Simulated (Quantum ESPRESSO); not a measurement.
# How uniaxial strain moves the moments of MnRh, part 2 of 2

Aim: follow moments and order energies of MnRh with uniaxial strain.

Quantum ESPRESSO 7.5; PBE; plane waves with GBRV 1.5 PBE potentials, no spin-orbit coupling.

So far, absolute magnetization (μB): step 2 (factor along z 0.94, ferro +) 4.11; step 5 (cell volume +12.8 %, value 1.06 factor) 4.24.

### 6. An input with a fault

One input was spoiled on purpose, to see how the program answers.

Input file pw.in:

```
&CONTROL
  calculation = 'scf'
  prefix = 'pwscf'
  outdir = './tmp'
  pseudo_dir = './pseudo'
  disk_io = 'nowf'
  tprnfor = .true.
  tstress = .true.
/
&SYSTEM
  ibrav = 0
  nat = 2
  ntyp = 2
  ecutwfc = 40
  ecutrho = 280
  nbnd = 24
  occupations = 'smearing'
  smearing = 'fd'
  degauss = 0.5
  nspin = 2
  starting_magnetization(1) = 0.2333
  starting_magnetization(2) = 0
/
&ELECTRONS
  conv_thr = 4d-09
  electron_maxstep = 50
  mixing_beta = 0.3
/
ATOMIC_SPECIES
Mn     54.9380 mn_pbe_v1.5.uspp.F.UPF
Rh    102.9055 rh_pbe_v1.4.uspp.F.UPF
CELL_PARAMETERS angstrom
   3.0440000000    0.0000000000    0.0000000000
   0.0000000000    3.0440000000    0.0000000000
   0.0000000000    0.0000000000    3.0440000000
ATOMIC_POSITIONS crystal
Mn      0.0000000000    0.0000000000    0.0000000000
Rh      0.5000000000    0.5000000000    0.5000000000
K_POINTS automatic
10 10 10 0 0 0
```

Run with:

```console
OMP_NUM_THREADS=1 mpirun -n 2 pw.x -nk 2 -in pw.in > pw.out
```

Log:

```text
[banner, memory and clock lines left out]
Program PWSCF v.7.5 starts

     Message from routine setup:
     using ibrav=0 with symmetry is DISCOURAGED, use correct ibrav instead

     bravais-lattice index     =            0
     lattice parameter (alat)  =       5.7523  a.u.
     unit-cell volume          =     190.3402 (a.u.)^3
     number of atoms/cell      =            2
     number of atomic types    =            2
     number of electrons       =        30.00
     number of Kohn-Sham states=           24
     kinetic-energy cutoff     =      40.0000  Ry
     charge density cutoff     =     280.0000  Ry
     scf convergence threshold =      4.0E-09
     mixing beta               =       0.3000
     number of iterations used =            8  plain     mixing
     Exchange-correlation=  SLA  PW   PBX  PBC
                           (   1   4   3   4   0   0   0)

     [... lines left out ...]
     PseudoPot. # 1 for Mn read from file:
     mn_pbe_v1.5.uspp.F.UPF
     Pseudo is Ultrasoft + core correction, Zval = 15.0

     PseudoPot. # 2 for Rh read from file:
     rh_pbe_v1.4.uspp.F.UPF
     Pseudo is Ultrasoft + core correction, Zval = 15.0

     atomic species   valence    mass     pseudopotential
     Mn               15.00    54.93800     Mn( 1.00)
     Rh               15.00   102.90550     Rh( 1.00)

     Starting magnetic structure
     atomic species   magnetization
     Mn              0.233
     Rh              0.000

     48 Sym. Ops., with inversion, found

   Cartesian axes

     site n.     atom                  positions (alat units)
         1        Mn     tau(   1) = (   0.0000000   0.0000000   0.0000000  )
         2        Rh     tau(   2) = (   0.5000000   0.5000000   0.5000000  )

     number of k points=    56  Fermi-Dirac smearing, width (Ry)=  0.5000

     Dense  grid:    15155 G-vectors     FFT dimensions: (  32,  32,  32)

     Smooth grid:     6619 G-vectors     FFT dimensions: (  24,  24,  24)

     Check: negative core charge=   -0.000033
     Generating pointlists ...
     new r_m :   0.3572 (alat units)  2.0549 (a.u.) for type    1
     new r_m :   0.3572 (alat units)  2.0549 (a.u.) for type    2

     Initial potential from superposition of free atoms

     starting charge      28.9998, renormalised to      30.0000

     negative rho (up, down):  2.973E-02 2.983E-02
     Starting wfcs are   25 randomized atomic wfcs

     Self-consistent Calculation

     iteration #  1     ecut=    40.00 Ry     beta= 0.30
     Davidson diagonalization with overlap
     ethr =  1.00E-02,  avg # of iterations =  3.9

     negative rho (up, down):  3.091E-02 3.099E-02

     total energy              =    -389.28578249 Ry
     estimated scf accuracy    <       1.52289412 Ry

     total magnetization       =     0.64 Bohr mag/cell
     absolute magnetization    =     0.65 Bohr mag/cell

     [... further iterations left out ...]

     iteration # 12     ecut=    40.00 Ry     beta= 0.30
     Davidson diagonalization with overlap
     ethr =  1.38E-11,  avg # of iterations =  5.5

     negative rho (up, down):  3.305E-02 3.305E-02

     Magnetic moment per site  (integrated on atomic sphere of radius R)
     atom   1 (R=0.357)  charge= 13.6504  magn=  0.0000
     atom   2 (R=0.357)  charge= 12.6984  magn= -0.0000

     End of self-consistent calculation

     Number of k-points >= 100: set verbosity='high' to print the bands.

     the Fermi energy is    19.5293 ev

!    total energy              =    -389.48272929 Ry
     estimated scf accuracy    <          7.6E-10 Ry
     smearing contrib. (-TS)   =      -9.97914149 Ry
     internal energy E=F+TS    =    -379.50358780 Ry

     The total energy is F=E-TS. E is the sum of the following terms:
     one-electron contribution =    -119.86990947 Ry
     hartree contribution      =      81.32880802 Ry
     xc contribution           =     -56.26809312 Ry
     ewald contribution        =    -284.69439323 Ry

     total magnetization       =    -0.00 Bohr mag/cell
     absolute magnetization    =     0.00 Bohr mag/cell

     convergence has been achieved in  12 iterations

     negative rho (up, down):  3.305E-02 3.305E-02

     Forces acting on atoms (cartesian axes, Ry/au):

     atom    1 type  1   force =     0.00000000    0.00000000    0.00000000
     atom    2 type  2   force =     0.00000000    0.00000000    0.00000000

     Total force =     0.000000     Total SCF correction =     0.000000

     Computing stress (Cartesian axis) and pressure

     negative rho (up, down):  3.305E-02 3.305E-02
          total   stress  (Ry/bohr**3)                   (kbar)     P=     1899.26
   0.01291092   0.00000000   0.00000000         1899.26        0.00        0.00
   0.00000000   0.01291092   0.00000000            0.00     1899.26        0.00
   0.00000000   0.00000000   0.01291092            0.00        0.00     1899.26
```

It took 9 s on 2 MPI ranks of AMD EPYC 9R45, shared host; peak memory 0.23 GiB; 18 s of CPU time.

Convergence was reached, yet the input spoils the result.

The fault in the input: a smearing width of 0.5 Ry, which is 6.8 eV.

The two runs compared:

```tsv
quantity	this run	same start on sound input	difference
largest moment (μB)	0	3.5027	-3.50
magnetization (μB)	0	4.119	-4.12
absolute magnetization (μB)	0	4.188	-4.19
```

The two runs differ clearly in the largest moment: 0 μB against 3.50 μB.

### 7. Trends

The runs not shown differ from these in the moved quantity alone.

States, by row:

```tsv
c axis	ferro +	antiferro q=(1/2,1/2,1/2) +-	no spin polarisation
0.94	ferromagnetic	antiferromagnetic	non-magnetic
0.97	ferromagnetic	antiferromagnetic	non-magnetic
1	ferromagnetic	antiferromagnetic	non-magnetic
1.03	ferromagnetic	antiferromagnetic	non-magnetic
1.06	ferromagnetic	antiferromagnetic	non-magnetic
```

Table of largest site moment by c axis:

```tsv
c axis (factor)	ferro + (μB)	antiferro q=(1/2,1/2,1/2) +- (μB)
0.9400	3.39	3.35
0.9700	3.45	3.47
1.0000	3.50	3.55
1.0300	3.56	3.63
1.0600	3.62	3.69
```

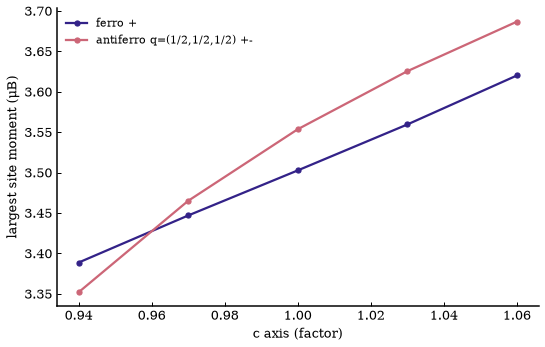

Largest site moment, plotted against c axis.

Table of energy less that of the parallel start by c axis; values in meV a seeded atom:

```tsv
c axis (factor)	antiferro q=(1/2,1/2,1/2) +-	no spin polarisation
0.9400	33.7	986
0.9700	58.9	1140
1.0000	64.8	1251
1.0300	56.0	1321
1.0600	37.6	1358
```

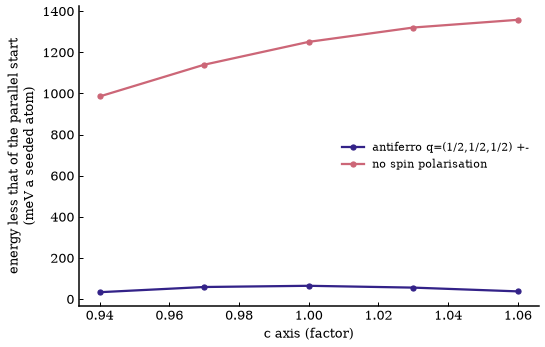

Energy less that of the parallel start, plotted against c axis.

Table of energy over the lowest by c axis; values in meV an atom:

```tsv
c axis (factor)	ferro +	antiferro q=(1/2,1/2,1/2) +-	no spin polarisation
0.9400	38.9	55.7	532
0.9700	6.91	36.4	577
1.0000	0	32.4	626
1.0300	13.4	41.3	674
1.0600	42.4	61.2	722
```

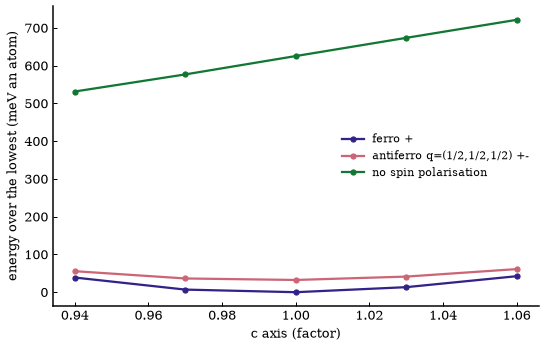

Energy over the lowest, plotted against c axis.

### 8. Summary of results

```json
{"moment, parallel start": "3.39 to 3.62 μB", "states met from these starts": "antiferromagnetic and ferromagnetic"}
```

The moment of the parallel start goes from 3.39 μB at 0.94 to 3.62 μB at 1.06. The net moment of the cell goes from 4.05 to 4.16 μB. The radius of the spheres follows the nearest distance, so part of the change of the site moments is the spheres'. The largest moment of the start antiferro q=(1/2,1/2,1/2) +- lies between 3.35 and 3.69 μB. The start antiferro q=(1/2,1/2,1/2) +- lies over the parallel one at every finished point, by 33.7 to 64.8 meV a seeded atom. Energies are free energies at an electronic temperature of 1160 K, which lowers moments and differences where the moments are itinerant.

[Logs and program files are shortened in this print: banners, set-up blocks, solver, clock and traceback lines can be left out without a mark of their own.]

[Logs are printed without paths, hosts, clocks, repeated set-up lines and the standing remarks that a program may print on its own settings, such as how far it seeks lower states.]

[Hosts, paths, dates, database ids (printed as entryN), source tags and the programs' standing remarks are cut or masked in the printed files.]

[Where a cell is said to come from a database of computed structures, the database is the Materials Project.]
